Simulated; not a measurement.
# BSiH3+ (quartet): one geometry, many settings

Aim: run BSiH3+ (quartet) at one geometry under a spread of methods and options, and see what each costs and gives.

Computed with an electronic-structure code, Gaussian basis. Level: the settings change from run to run.

23 further runs of the same task are left out: 3 for a known fault of the program, 7 that didn't finish, 13 set aside as unsound or not needed.

## (1) The geometry

The geometry is a PBE0/def2-TZVP stationary point (not a proven minimum) of the parent state, kept for this charge and spin.

5 atoms, charge 1, spin multiplicity 4.

Atoms are counted from 1 here; the program's logs count them from 0.

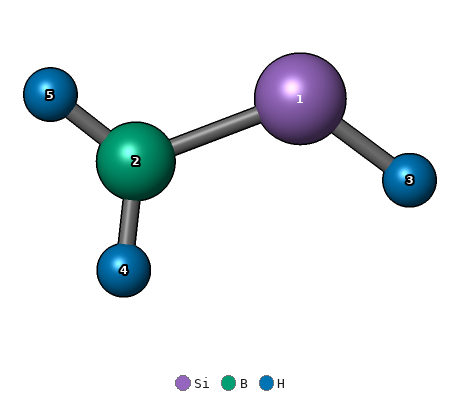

The geometry (silicon purple, boron teal, hydrogen blue); atoms are numbered from 1 in the order of the file.

## (2) HF/6-31G*

Input file in.yaml:

```yaml
crystal:
  periodic: [false, false, false]
  atoms:
    - {symbol: Si, position_ang: [0.000000, -0.085926, 0.595821]}
    - {symbol: B, position_ang: [0.000000, 0.089951, -1.333031]}
    - {symbol: H, position_ang: [0.000000, 1.095005, 1.517690]}
    - {symbol: H, position_ang: [0.000000, 1.201588, -1.778382]}
    - {symbol: H, position_ang: [0.000000, -0.867120, -2.043536]}
basis:
  gaussian: {orbitals: "6-31G*"}
total_charge: 1
magnetization: {spin_polarized: false, initial_magnetization: 3}
hamiltonian: {xc: hf}
output: {orbitals: {seedname: orbitals}}
```

Run with:

```console
> dft run in.yaml --threads 1 --pin off --events-out ev --progress --plain --max-ram 2393MiB
```

The program printed:

```text
Functional definition: HF
  name "HF"
  cite "Fock, Z. Phys. 61, 126 (1930) doi:10.1007/BF01340294"
  parent pbe
  exchange = exact_x
  correlation = 0
402 factors; integrals over basis functions are off by at most 8.3e-4 eV
mean field evaluation 1: about -8566.0408 eV, gradient 1.3e1 eV
mean field evaluation 2: about -8566.0762 eV, gradient 1.3e1 eV
mean field evaluation 4: about -8567.7201 eV, gradient 2.1e0 eV
mean field evaluation 8: about -8567.8798 eV, gradient 3.9e-1 eV
mean field evaluation 16: about -8501.4819 eV, gradient 9.6e1 eV
mean field evaluation 32: about -8562.8677 eV, gradient 6.7e0 eV
mean field -8567.88428478 eV, -314.8639399451 hartree, gradient 1.8e-5 eV, S^2 3.750000; 0 other end points of the search recorded, 0 dependent functions left out
reference -8567.88428478 eV, -314.8639399451 hartree; 12, 9 occupied and 28, 31 virtual orbitals, 402 factors
Total energy: -8567.88428478 eV, -314.8639399451 hartree
```

It took 0.21 s on 1 thread of Arm Neoverse V2, shared host.

## (3) CCSD on ROHF/6-31G

in.yaml: that of step 2 with these lines changed.

```diff
@@ -9,6 +9,5 @@
 basis:
-  gaussian: {orbitals: "6-31G*"}
+  gaussian: {orbitals: 6-31G}
 total_charge: 1
 magnetization: {spin_polarized: false, initial_magnetization: 3}
-hamiltonian: {xc: hf}
-output: {orbitals: {seedname: orbitals}}
+correlation: {method: ccsd, electrons: outside_noble_gas, diis_vectors: 12}
```

Launched as before.

The program printed:

```text
Functional definition: HF
  name "HF"
  cite "Fock, Z. Phys. 61, 126 (1930) doi:10.1007/BF01340294"
  parent pbe
  exchange = exact_x
  correlation = 0
362 factors; integrals over basis functions are off by at most 2.5e-4 eV
mean field evaluation 1: about -8565.2468 eV, gradient 1.2e1 eV
mean field evaluation 2: about -8565.2488 eV, gradient 1.2e1 eV
mean field evaluation 4: about -8566.6953 eV, gradient 1.8e0 eV
mean field evaluation 8: about -8566.8278 eV, gradient 7.8e-2 eV
mean field evaluation 16: about -8566.7882 eV, gradient 1.0e0 eV
mean field evaluation 32: about -8566.1096 eV, gradient 1.9e0 eV
mean field evaluation 64: about -8562.5008 eV, gradient 6.6e0 eV
mean field evaluation 96: about -8562.1740 eV, gradient 2.8e0 eV
mean field -8566.82799742 eV, -314.8251221008 hartree, gradient 2.5e-6 eV, S^2 3.750000; 4 other end points of the search recorded, 0 dependent functions left out
mean field evaluation 128: about -8565.6260 eV, gradient 6.8e-1 eV
determinant -8566.82799742 eV, -314.8251221008 hartree, with singles and doubles -8569.73634073 eV, -314.9320017458 hartree
determinant -8565.44699834 eV, -314.7743713204 hartree, with singles and doubles -8568.49561705 eV, -314.8864059916 hartree
6 core orbitals not correlated: weight in the atoms' cores, before any rotation towards them, 1.000 or more for the frozen orbitals, at most 0.000 for the correlated occupied ones
reference -8566.82799742 eV, -314.8251221008 hartree; 6, 3 occupied and 16, 19 virtual orbitals, 362 factors
second order -2.07880118 eV of doubles, -0.03893606 eV of singles
cycle   1  -2.90820510 eV  change    1.4e-4 eV  update   2.7e-3
cycle   2  -2.90831722 eV  change   -1.1e-4 eV  update   2.4e-3
cycle   3  -2.90865462 eV  change   -3.4e-4 eV  update   1.1e-3
cycle   4  -2.90902968 eV  change   -3.8e-4 eV  update   5.8e-4
cycle   5  -2.90952387 eV  change   -4.9e-4 eV  update   1.8e-4
cycle   6  -2.90975093 eV  change   -2.3e-4 eV  update   6.4e-5
cycle   7  -2.90978498 eV  change   -3.4e-5 eV  update   2.9e-5
cycle   8  -2.90975368 eV  change    3.1e-5 eV  update   1.2e-5
cycle   9  -2.90975043 eV  change    3.2e-6 eV  update   4.7e-6
Total energy: -8569.73774786 eV, -314.9320534569 hartree
```

It took 0.54 s on 1 thread of Arm Neoverse V2, shared host.

From the report: correlation -2.9098 eV; T1 0.035; largest double amplitude 0.07.

## (4) CCSD on ROHF/cc-pVDZ

in.yaml: that of step 3 with these lines changed.

```diff
@@ -9,5 +9,7 @@
 basis:
-  gaussian: {orbitals: 6-31G}
+  gaussian: {orbitals: cc-pVDZ}
 total_charge: 1
 magnetization: {spin_polarized: false, initial_magnetization: 3}
-correlation: {method: ccsd, electrons: outside_noble_gas, diis_vectors: 12}
+correlation: {method: ccsd, electrons: outside_noble_gas, diis_vectors: 2}
+scf: {omitted_lower_state_checks: [cluster_reference]}
+output: {forces: true}
```

The command is unchanged.

The program printed:

```text
Functional definition: HF
  name "HF"
  cite "Fock, Z. Phys. 61, 126 (1930) doi:10.1007/BF01340294"
  parent pbe
  exchange = exact_x
  correlation = 0
these checks for a lower state are left out or cut short: cluster_reference
444 factors; integrals over basis functions are off by at most 1.4e-3 eV
mean field evaluation 1: about -8566.2221 eV, gradient 1.4e1 eV
mean field evaluation 2: about -8566.2899 eV, gradient 1.4e1 eV
mean field evaluation 4: about -8568.2434 eV, gradient 2.3e0 eV
mean field evaluation 8: about -8568.4197 eV, gradient 4.4e-1 eV
mean field evaluation 16: about -8565.4633 eV, gradient 1.4e1 eV
mean field evaluation 32: about -8560.9320 eV, gradient 1.9e1 eV
mean field -8568.42647951 eV, -314.8838652340 hartree, gradient 7.8e-6 eV, S^2 3.750000; 3 other end points of the search recorded, 0 dependent functions left out
6 core orbitals not correlated: weight in the atoms' cores, before any rotation towards them, 1.000 or more for the frozen orbitals, at most 0.000 for the correlated occupied ones
reference -8568.42647951 eV, -314.8838652340 hartree; 6, 3 occupied and 35, 38 virtual orbitals, 444 factors
second order -3.50022588 eV of doubles, -0.05240282 eV of singles
cycle   1  -4.24020853 eV  change   -6.9e-1 eV  update   7.7e-2
cycle   2  -4.55412002 eV  change   -3.1e-1 eV  update   3.8e-2
cycle   3  -4.59826003 eV  change   -4.4e-2 eV  update   1.9e-2
cycle   4  -4.60226174 eV  change   -4.0e-3 eV  update   9.0e-3
cycle   5  -4.60736480 eV  change   -5.1e-3 eV  update   4.8e-3
cycle   6  -4.60745171 eV  change   -8.7e-5 eV  update   3.1e-3
cycle   7  -4.60667329 eV  change    7.8e-4 eV  update   2.5e-3
cycle   8  -4.60685655 eV  change   -1.8e-4 eV  update   1.7e-3
cycle   9  -4.60691740 eV  change   -6.1e-5 eV  update   1.3e-3
cycle  10  -4.60710670 eV  change   -1.9e-4 eV  update   6.5e-4
cycle  11  -4.60693701 eV  change    1.7e-4 eV  update   3.8e-4
cycle  12  -4.60684226 eV  change    9.5e-5 eV  update   2.7e-4
cycle  13  -4.60672738 eV  change    1.1e-4 eV  update   1.9e-4
cycle  14  -4.60664013 eV  change    8.7e-5 eV  update   1.6e-4
cycle  15  -4.60656984 eV  change    7.0e-5 eV  update   1.2e-4
cycle  16  -4.60653919 eV  change    3.1e-5 eV  update   9.2e-5
cycle  17  -4.60652109 eV  change    1.8e-5 eV  update   7.5e-5
cycle  18  -4.60651149 eV  change    9.6e-6 eV  update   6.2e-5
cycle  19  -4.60650763 eV  change    3.9e-6 eV  update   4.3e-5
cycle  20  -4.60650912 eV  change   -1.5e-6 eV  update   2.9e-5
cycle  21  -4.60650921 eV  change   -9.5e-8 eV  update   1.9e-5
cycle  22  -4.60651030 eV  change   -1.1e-6 eV  update   1.4e-5
cycle  23  -4.60651118 eV  change   -8.8e-7 eV  update   1.1e-5
cycle  24  -4.60651261 eV  change   -1.4e-6 eV  update   8.2e-6
cycle  25  -4.60651341 eV  change   -8.1e-7 eV  update   6.6e-6
cycle  26  -4.60651451 eV  change   -1.1e-6 eV  update   5.6e-6
cycle  27  -4.60651605 eV  change   -1.5e-6 eV  update   4.7e-6
cycle  28  -4.60651732 eV  change   -1.3e-6 eV  update   3.5e-6
cycle  29  -4.60651827 eV  change   -9.5e-7 eV  update   2.4e-6
cycle  30  -4.60651882 eV  change   -5.4e-7 eV  update   1.6e-6
cycle  31  -4.60651886 eV  change   -4.8e-8 eV  update   1.1e-6
the calculation of the forces begins
Total energy: -8573.03299838 eV, -315.0531516799 hartree
Atom 0 at     0.000000    -0.085926     0.595821 Å, force     0.000000    -2.181445     1.746437 eV/Å
Atom 1 at     0.000000     0.089951    -1.333031 Å, force    -0.000000     1.989882    -3.007234 eV/Å
Atom 2 at     0.000000     1.095005     1.517690 Å, force     0.000000     1.069192    -0.049446 eV/Å
Atom 3 at     0.000000     1.201588    -1.778382 Å, force     0.000000     0.495369     0.582992 eV/Å
Atom 4 at     0.000000    -0.867120    -2.043536 Å, force     0.000000    -1.372997     0.727251 eV/Å
Dipole moment:    -0.000000     0.096585     0.034596 e Å
Checks for a lower state left out: cluster_reference
```

Wall time 2.2 s (1 thread of Arm Neoverse V2, shared host).

From the report: correlation -4.6065 eV; T1 0.040; largest double amplitude 0.07.

## (5) CASSCF(3,6)/6-31G

in.yaml: that of step 4 with these lines changed.

```diff
@@ -9,7 +9,6 @@
 basis:
-  gaussian: {orbitals: cc-pVDZ}
+  gaussian: {orbitals: 6-31G}
 total_charge: 1
 magnetization: {spin_polarized: false, initial_magnetization: 3}
-correlation: {method: ccsd, electrons: outside_noble_gas, diis_vectors: 2}
-scf: {omitted_lower_state_checks: [cluster_reference]}
-output: {forces: true}
+correlation: {active_space: {window: {electrons: 3, orbitals: 6}}}
+scf: {lower_state_search: off}
```

Same command.

The program printed:

```text
Functional definition: HF
  name "HF"
  cite "Fock, Z. Phys. 61, 126 (1930) doi:10.1007/BF01340294"
  parent pbe
  exchange = exact_x
  correlation = 0
these checks for a lower state are left out or cut short: stability, starts, cluster_reference, orbital_swaps, neighbouring_geometries, increment
362 factors; integrals over basis functions are off by at most 2.5e-4 eV
mean field evaluation 1: about -8565.2468 eV, gradient 1.2e1 eV
mean field evaluation 2: about -8565.2488 eV, gradient 1.2e1 eV
mean field evaluation 4: about -8566.6953 eV, gradient 1.8e0 eV
mean field evaluation 8: about -8566.8278 eV, gradient 7.8e-2 eV
mean field -8566.82799742 eV, -314.8251221008 hartree, gradient 2.5e-6 eV, S^2 3.750000; 0 other end points of the search recorded, 0 dependent functions left out
reference -8566.82799742 eV, -314.8251221008 hartree; 12, 9 occupied and 16, 19 virtual orbitals, 362 factors
state -8566.99429287 eV, -314.8312333457 hartree
Total energy: -8566.99429287 eV, -314.8312333457 hartree
Checks for a lower state left out: stability, starts, cluster_reference, orbital_swaps, neighbouring_geometries, increment
```

Run time: 0.18 s. Hardware: 1 thread of Arm Neoverse V2, shared host.

From the report: 20 determinants; active occupations 1.00, 0.99, 0.99, 0.01, 0.01, 0.00.

## (6) CCSD(T) on UHF/cc-pVDZ

in.yaml: that of step 5 with these lines changed.

```diff
@@ -9,6 +9,6 @@
 basis:
-  gaussian: {orbitals: 6-31G}
+  gaussian: {orbitals: cc-pVDZ}
 total_charge: 1
-magnetization: {spin_polarized: false, initial_magnetization: 3}
-correlation: {active_space: {window: {electrons: 3, orbitals: 6}}}
-scf: {lower_state_search: off}
+magnetization: {spin_polarized: true, initial_magnetization: 3}
+correlation: {method: ccsd_t, electrons: all}
+scf: {lower_state_search: full}
```

Same command.

The program printed:

```text
Functional definition: HF
  name "HF"
  cite "Fock, Z. Phys. 61, 126 (1930) doi:10.1007/BF01340294"
  parent pbe
  exchange = exact_x
  correlation = 0
444 factors; integrals over basis functions are off by at most 1.4e-3 eV
mean field evaluation 1: about -8566.2314 eV, gradient 1.3e1 eV
mean field evaluation 2: about -8566.3029 eV, gradient 1.3e1 eV
mean field evaluation 4: about -8568.3324 eV, gradient 2.2e0 eV
mean field evaluation 8: about -8568.5207 eV, gradient 2.7e-1 eV
mean field evaluation 16: about -8566.2321 eV, gradient 1.3e1 eV
mean field evaluation 32: about -8567.5141 eV, gradient 7.7e0 eV
mean field evaluation 64: about -8568.0515 eV, gradient 1.3e0 eV
mean field evaluation 96: about -8565.3182 eV, gradient 1.0e1 eV
mean field evaluation 128: about -8567.2336 eV, gradient 1.3e-2 eV
mean field evaluation 160: about -8567.2359 eV, gradient 2.0e-1 eV
mean field evaluation 192: about -8564.2895 eV, gradient 4.2e-1 eV
mean field -8568.52686093 eV, -314.8875541831 hartree, gradient 2.7e-6 eV, S^2 3.762768; 7 other end points of the search recorded, 0 dependent functions left out
determinant -8568.52686093 eV, -314.8875541831 hartree, with singles and doubles -8573.24572617 eV, -315.0609692820 hartree
determinant -8567.23357450 eV, -314.8400267833 hartree, with singles and doubles -8571.99659969 eV, -315.0150647308 hartree
reference -8568.52686093 eV, -314.8875541831 hartree; 12, 9 occupied and 35, 38 virtual orbitals, 444 factors
second order -3.68835073 eV of doubles, -0.00000000 eV of singles
cycle   1  -4.71884132 eV  change    2.4e-5 eV  update   2.3e-3
cycle   2  -4.71957852 eV  change   -7.4e-4 eV  update   2.1e-3
cycle   3  -4.71952437 eV  change    5.4e-5 eV  update   1.2e-3
cycle   4  -4.71964552 eV  change   -1.2e-4 eV  update   7.4e-4
cycle   5  -4.72030372 eV  change   -6.6e-4 eV  update   2.3e-4
cycle   6  -4.72048074 eV  change   -1.8e-4 eV  update   1.1e-4
cycle   7  -4.72041323 eV  change    6.8e-5 eV  update   6.6e-5
cycle   8  -4.72032371 eV  change    9.0e-5 eV  update   2.6e-5
cycle   9  -4.72031589 eV  change    7.8e-6 eV  update   9.9e-6
perturbative correction -0.14437682 eV, -0.0053057501 hartree
Total energy: -8573.39155363 eV, -315.0663283425 hartree
```

Run time: 3.5 s. Hardware: 1 thread of Arm Neoverse V2, shared host.

From the report: ⟨S²⟩ of the determinant 3.763 (pure quartet: 3.75); correlation -4.8647 eV; T1 0.021; largest double amplitude 0.07.

## (7) CCSDT/6-31G

in.yaml: that of step 6 with these lines changed.

```diff
@@ -9,6 +9,7 @@
 basis:
-  gaussian: {orbitals: cc-pVDZ}
+  gaussian: {orbitals: 6-31G}
 total_charge: 1
-magnetization: {spin_polarized: true, initial_magnetization: 3}
-correlation: {method: ccsd_t, electrons: all}
-scf: {lower_state_search: full}
+magnetization: {spin_polarized: false, initial_magnetization: 3}
+hamiltonian: {xc: {name: r2SCAN}}
+correlation: {method: ccsdt, electrons: all, diis_vectors: 2}
+output: {forces: true}
```

Same command.

The program printed:

```text
Functional definition: r2SCAN
  name "r2SCAN"
  cite "Furness, Kaplan, Ning, Perdew & Sun, J. Phys. Chem. Lett. 11, 8208 (2020) doi:10.1021/acs.jpclett.0c02405"
  cite "Furness, Kaplan, Ning, Perdew & Sun, J. Phys. Chem. Lett. 11, 9248 (2020) doi:10.1021/acs.jpclett.0c03077"
  parent r2scan
  parameter k0 = 0.174
  parameter k1 = 0.065
  parameter a1 = 4.9479
  exchange = r2scan_x(k0 = k0, k1 = k1, a1 = a1)
  correlation = r2scan_c
618 factors; integrals over basis functions are off by at most 1.9e-7 eV
mean field evaluation 1: about -8581.3547 eV, gradient 2.7e1 eV
mean field evaluation 2: about -8581.3405 eV, gradient 2.7e1 eV
mean field evaluation 4: about -8585.2421 eV, gradient 9.2e0 eV
mean field evaluation 8: about -8585.9542 eV, gradient 1.5e0 eV
mean field evaluation 16: about -8585.9751 eV, gradient 8.5e-4 eV
mean field evaluation 32: about -8585.9751 eV, gradient 1.2e-5 eV
mean field evaluation 64: about -8585.9645 eV, gradient 6.3e-1 eV
mean field -8585.97508590 eV, -315.5287646237 hartree, gradient 1.3e-6 eV, S^2 3.750000; 3 other end points of the search recorded, 0 dependent functions left out
reference -8566.44158865 eV, -314.8109218403 hartree; 12, 9 occupied and 16, 19 virtual orbitals, 618 factors
second order -2.50789378 eV of doubles, -0.28674197 eV of singles
cycle   1  -3.17915925 eV  change   -3.9e-1 eV  update   6.9e-2
cycle   2  -3.42835867 eV  change   -2.5e-1 eV  update   3.2e-2
cycle   3  -3.52098162 eV  change   -9.3e-2 eV  update   1.6e-2
cycle   4  -3.53072842 eV  change   -9.7e-3 eV  update   6.0e-3
cycle   5  -3.53197662 eV  change   -1.2e-3 eV  update   3.6e-3
cycle   6  -3.53093660 eV  change    1.0e-3 eV  update   1.7e-3
cycle   7  -3.52956802 eV  change    1.4e-3 eV  update   1.2e-3
cycle   8  -3.52884499 eV  change    7.2e-4 eV  update   7.5e-4
cycle   9  -3.52823253 eV  change    6.1e-4 eV  update   5.6e-4
cycle  10  -3.52799166 eV  change    2.4e-4 eV  update   4.3e-4
cycle  11  -3.52770615 eV  change    2.9e-4 eV  update   3.3e-4
cycle  12  -3.52770533 eV  change    8.2e-7 eV  update   2.3e-4
cycle  13  -3.52776154 eV  change   -5.6e-5 eV  update   1.5e-4
cycle  14  -3.52787617 eV  change   -1.1e-4 eV  update   8.9e-5
cycle  15  -3.52791928 eV  change   -4.3e-5 eV  update   5.6e-5
cycle  16  -3.52795469 eV  change   -3.5e-5 eV  update   3.9e-5
cycle  17  -3.52796215 eV  change   -7.5e-6 eV  update   3.0e-5
cycle  18  -3.52796859 eV  change   -6.4e-6 eV  update   2.5e-5
cycle  19  -3.52796407 eV  change    4.5e-6 eV  update   2.1e-5
cycle  20  -3.52796379 eV  change    2.8e-7 eV  update   1.8e-5
cycle  21  -3.52795861 eV  change    5.2e-6 eV  update   1.4e-5
cycle  22  -3.52795653 eV  change    2.1e-6 eV  update   1.1e-5
cycle  23  -3.52795436 eV  change    2.2e-6 eV  update   7.8e-6
cycle  24  -3.52795486 eV  change   -5.0e-7 eV  update   5.4e-6
cycle  25  -3.52795455 eV  change    3.1e-7 eV  update   3.6e-6
cycle  26  -3.52795517 eV  change   -6.2e-7 eV  update   2.7e-6
cycle  27  -3.52795527 eV  change   -1.0e-7 eV  update   2.2e-6
cycle  28  -3.52795570 eV  change   -4.3e-7 eV  update   1.8e-6
cycle  29  -3.52795575 eV  change   -4.7e-8 eV  update   1.6e-6
cycle  30  -3.52795612 eV  change   -3.7e-7 eV  update   1.3e-6
cycle  31  -3.52795610 eV  change    1.3e-8 eV  update   1.1e-6
cycle  32  -3.52795620 eV  change   -9.6e-8 eV  update   8.2e-7
the calculation of the forces begins
Total energy: -8569.96954485 eV, -314.9405718393 hartree
Atom 0 at     0.000000    -0.085926     0.595821 Å, force     0.000000    -2.707855     1.887021 eV/Å
Atom 1 at     0.000000     0.089951    -1.333031 Å, force    -0.000000     2.283625    -3.316362 eV/Å
Atom 2 at     0.000000     1.095005     1.517690 Å, force    -0.000000     1.437971     0.160157 eV/Å
Atom 3 at     0.000000     1.201588    -1.778382 Å, force     0.000000     0.325106     0.516404 eV/Å
Atom 4 at     0.000000    -0.867120    -2.043536 Å, force    -0.000000    -1.338847     0.752780 eV/Å
Dipole moment:    -0.000000     0.078338    -0.008226 e Å
```

Wall time 91 s (1 thread of Arm Neoverse V2, shared host); peak memory 1.4 GiB.

From the report: correlation -3.5280 eV; T1 0.017; largest double amplitude 0.09. The orbitals are Kohn-Sham ones, so correlation energy and T1 don't compare with those on Hartree-Fock orbitals.

## (8) All runs side by side

Where basis and cores are those of an earlier UCCSDT(Q)/cc-pVDZ run (-8573.2232 eV), and the state is the same kind, the miss against it is given.

```csv
level,correlated,functions,energy (eV),from UCCSDT(Q) (meV),time
HF/6-31G*,,40,-8567.8843,,0.21 s
CCSD on ROHF/6-31G,outside noble gas,28,-8569.7377,,0.54 s
CCSD on ROHF/cc-pVDZ,outside noble gas,47,-8573.0330,190.2,2.2 s
"CASSCF(3,6)/6-31G",,28,-8566.9943,,0.18 s
CCSD(T) on UHF/cc-pVDZ,all,47,-8573.3916,,3.5 s
CCSDT/6-31G (on r2SCAN orbitals),all,28,-8569.9695,,91 s
```

## (9) Outcome

```
quantity                                   value
    runs                                       6
quickest               CASSCF(3,6)/6-31G, 0.18 s
 slowest  CCSDT/6-31G (on r2SCAN orbitals), 91 s
```

What this shows: Total energies in different bases, with other cores or another treatment of relativity can't be set against each other. CCSDT/6-31G (on r2SCAN orbitals) took 503 times as long as CASSCF(3,6)/6-31G; the jobs differ in more than the method.
